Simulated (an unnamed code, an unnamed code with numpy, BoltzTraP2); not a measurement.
# How the level of theory moves the band edges of ZnS, part 2 of 2

Which level of theory is worth its cost for the band edges of ZnS?

unnamed code; DFT PBEsol, scalar-relativistic, plane waves, PAW (the session's first sound run).

So far, gap on the ground-state mesh (eV): step 2 (run at the given cell, PBEsol) 1.97; step 7 (effective masses, BLYP) 2.09; step 8 (ground state, r2SCAN) 2.66; step 9 (curvature at the band edges, r2SCAN) 2.66; step 10 (ground state, PBE) 2.11.

The database entry behind the starting cell differs from later determinations by our own check (about 0.1 % short), so it need not match the best structure at ambient conditions.

## 11. Curvature at the band edges, PBE

Against step 9, at the same geometry, the functional and the cutoff change.

Input file input.yaml:

```yaml
crystal:
  lattice:
    - [0.0, 2.702, 2.702]
    - [2.702, 0.0, 2.702]
    - [2.702, 2.702, 0.0]
  atoms:
    - { symbol: Zn, position: [0.75, 0.75, 0.75] }
    - { symbol: S, position: [0.0, 0.0, 0.0] }
kpoints:
  mp_grid: { grid: [10, 10, 10] }
hamiltonian:
  xc: pbe
scf:
  occupations: { method: gaussian, width: 0.01 }
  n_extra_bands: 8
output:
  eigenvalues: true
  eigenstates:
    kpoints:
      - [0.0, 0.0, 0.0]
      - [0.0, 0.003440293, 0.003440293]
      - [0.003440293, 0.0, 0.003440293]
      - [0.003440293, 0.003440293, 0.0]
      - [0.002432655, 0.002432655, 0.004865309]
      - [-0.002432655, 0.002432655, 0.0]
      - [0.002432655, 0.004865309, 0.002432655]
      - [-0.002432655, 0.0, 0.002432655]
      [... 98 more points cut here ...]
checkpoint:
  read: start.run
  write: ck
  compress: false
  write_wavefunctions: false
  write_every: 100000
```

Started as:

```console
$ dft run input.yaml --threads 4 --pin off --max-ram 9216MiB --backend cpu --events-out ev --progress --plain --runs-dir out
```

Run time: 1.4 s. Hardware: 4 threads of Intel Xeon Platinum 8375C at 2.90GHz (Ice Lake), shared host; peak memory 0.39 GiB.

This step gave:

```yaml
gap: 2.109 eV
least_direct_gap_at_the_extrema: 2.109 eV
```

Principal masses from central differences at 0.008 and 0.03 1/Å; none where several bands meet, where no mass tensor could be fitted or where the gap at the point is too small for a parabola. Band extrema:

| band | point | k1 | k2 | k3 | valleys in the zone | degeneracy | E - E_VBM (eV) | direct gap there (eV) | m1 (m_e) | m2 (m_e) | m3 (m_e) | DOS mass of one valley (m_e) | conductivity mass (m_e) | non-parabolicity (1/eV) |
| --- | --- | --- | --- | --- | --- | --- | --- | --- | --- | --- | --- | --- | --- | --- |
| conduction | Γ | 0 | 0 | 0 | 1 | 1 | 2.109 | 2.109 | 0.171 | 0.171 | 0.171 | 0.171 | 0.171 | - |
| valence | Γ | 0 | 0 | 0 | 1 | 3 | 0 | 2.109 | - | - | - | - | - | - |

The gap goes from 1.97 eV at the first level to 2.11 eV.

## 12. Ground state, LDA

The same cell under LDA, so that only the level of theory changes.

This step: DFT LDA, scalar-relativistic, plane waves, PAW (unnamed code).

input.yaml, the sections that differ from step 11:

```yaml
hamiltonian:
  xc: lda
scf:
  occupations: { method: gaussian, width: 0.01 }
output:
  forces: true
  stress: true
  eigenvalues: true
  populations: true
# crystal, kpoints: as in step 11
# checkpoint: removed
```

The job ended after 0.79 s (4 threads; peak memory 0.4 GiB).

This step gave:

- free energy: -4117.4048 eV
- pressure: -4.553 GPa
- energy per atom: -2058.7024 eV
- gap on the ground-state mesh: 1.858 eV
- direct gap on the ground-state mesh: 1.858 eV

Against step 10 (now LDA), the gap on the ground-state mesh goes from 2.11 to 1.86 eV.

## 13. Effective masses, LDA

Against step 11, at the same geometry, the functional changes.

input.yaml, the sections that differ from step 12:

```yaml
scf:
  occupations: { method: gaussian, width: 0.01 }
  n_extra_bands: 8
output:
  eigenvalues: true
  eigenstates:
    kpoints:
      - [0.0, 0.0, 0.0]
      - [0.0, 0.003440293, 0.003440293]
      - [0.003440293, 0.0, 0.003440293]
      - [0.003440293, 0.003440293, 0.0]
      - [0.002432655, 0.002432655, 0.004865309]
      - [-0.002432655, 0.002432655, 0.0]
      - [0.002432655, 0.004865309, 0.002432655]
      - [-0.002432655, 0.0, 0.002432655]
      [... 98 more points cut here ...]
checkpoint:
  read: start.run
  write: ck
  compress: false
  write_wavefunctions: false
  write_every: 100000
# crystal, kpoints, hamiltonian: as in step 12
```

It took 1.4 s on 4 threads; peak memory 0.39 GiB.

This step gave:

```
gap                             : 1.858 eV
least direct gap at the extrema : 1.858 eV
```

Principal masses from central differences at 0.008 and 0.03 1/Å; none where several bands meet, where no mass tensor could be fitted or where the gap at the point is too small for a parabola. Band extrema:

| band | point | k1 | k2 | k3 | valleys in the zone | degeneracy | E - E_VBM (eV) | direct gap there (eV) | m1 (m_e) | m2 (m_e) | m3 (m_e) | DOS mass of one valley (m_e) | conductivity mass (m_e) | non-parabolicity (1/eV) |
| --- | --- | --- | --- | --- | --- | --- | --- | --- | --- | --- | --- | --- | --- | --- |
| conduction | Γ | 0 | 0 | 0 | 1 | 1 | 1.858 | 1.858 | 0.154 | 0.154 | 0.154 | 0.154 | 0.154 | - |
| valence | Γ | 0 | 0 | 0 | 1 | 3 | 0 | 1.858 | - | - | - | - | - | - |

The gap goes from 1.97 eV at the first level to 1.86 eV.

## 14. The levels side by side

This step: a comparison of the levels above (unnamed code with numpy post-processing).

Conductivity masses. Electrons: from the curvature at the edge. Holes: thermal values at 300 K, over all valleys and branches. CPU times add up the ground-state, band and mass runs of each level on shared hosts; where the first level's ground state is a relaxation, they do not compare like with like.

| level | gap (eV) | VBM | CBM | electron conductivity mass (mₑ) | hole conductivity mass (mₑ) | CPU (s) |
| --- | --- | --- | --- | --- | --- | --- |
| PBEsol, PAW | 1.972 | Γ | Γ | 0.162 | 0.742 | 20 |
| PBE, spin-orbit coupling, PAW | 2.089 | Γ | Γ | 0.171 | 0.873 | 80 |
| BLYP, PAW | 2.091 | Γ | Γ | 0.171 | 0.773 | 19 |
| r2SCAN, PAW | 2.665 | Γ | Γ | 0.192 | 0.769 | 25 |
| PBE, PAW | 2.109 | Γ | Γ | 0.171 | 0.758 | 18 |
| LDA, PAW | 1.858 | Γ | Γ | 0.154 | 0.735 | 17 |

## 15. Outcome

```json
{"PBEsol, PAW": "gap 1.97 eV, Γ to Γ, electron conductivity mass 0.162 mₑ", "PBE, spin-orbit coupling, PAW": "gap 2.09 eV, Γ to Γ, electron conductivity mass 0.171 mₑ", "BLYP, PAW": "gap 2.09 eV, Γ to Γ, electron conductivity mass 0.171 mₑ", "r2SCAN, PAW": "gap 2.67 eV, Γ to Γ, electron conductivity mass 0.192 mₑ", "PBE, PAW": "gap 2.11 eV, Γ to Γ, electron conductivity mass 0.171 mₑ", "LDA, PAW": "gap 1.86 eV, Γ to Γ, electron conductivity mass 0.154 mₑ"}
```

The electron mass follows the gap, from 0.15 to 0.19 mₑ, so it needs a level that gets the gap right. At the common cell the levels leave pressures from -4.6 to 5.4 GPa; each relaxed on its own would give another gap. Spin–orbit coupling changes the gap by -0.02 eV. Every level here is semilocal, and such functionals tend to give gaps that are too small, so their spread is no measure of the error. All levels share one cell, so the differences come from the level of theory, with the cutoffs and files that go with it.

Comparison with the measured values:

| quantity | measured | PBEsol | PBE spin-orbit | BLYP | r2SCAN | PBE | LDA |
| --- | --- | --- | --- | --- | --- | --- | --- |
| band gap (direct gap) (eV) | 3.85 | 1.97 (-1.88 eV) | 2.09 (-1.76 eV) | 2.09 (-1.76 eV) | 2.67 (-1.19 eV) | 2.11 (-1.74 eV) | 1.86 (-1.99 eV) |

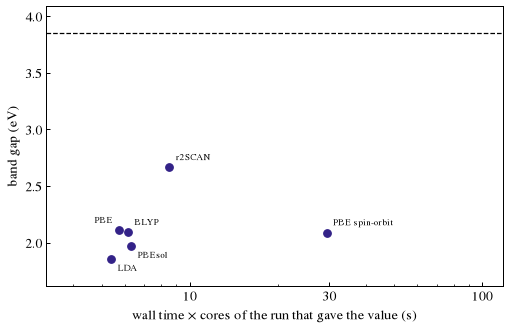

The band gap by level, against the cost of each run; the dashed line is the measured value.

Measured values from arxiv:0911.5022 (2009).

How well it matches: For the band gap, of the levels listed nearest comes r2SCAN (-1.19 eV, a clear miss) and farthest LDA (-1.99 eV, a clear miss). Local and semilocal functionals usually give gaps below the measured ones. Zero-point and thermal motion shift the measured gap. No cell relaxation is part of this session.

[Launcher and loader lines and one remark on files are left out of these logs.]

[Logs are printed without paths, hosts, clocks, repeated set-up lines and the standing remarks that a program may print on its own settings, such as how far it seeks lower states.]

[Hosts, paths, dates, database ids (printed as entryN), source tags and the programs' standing remarks are cut or masked in the printed files.]
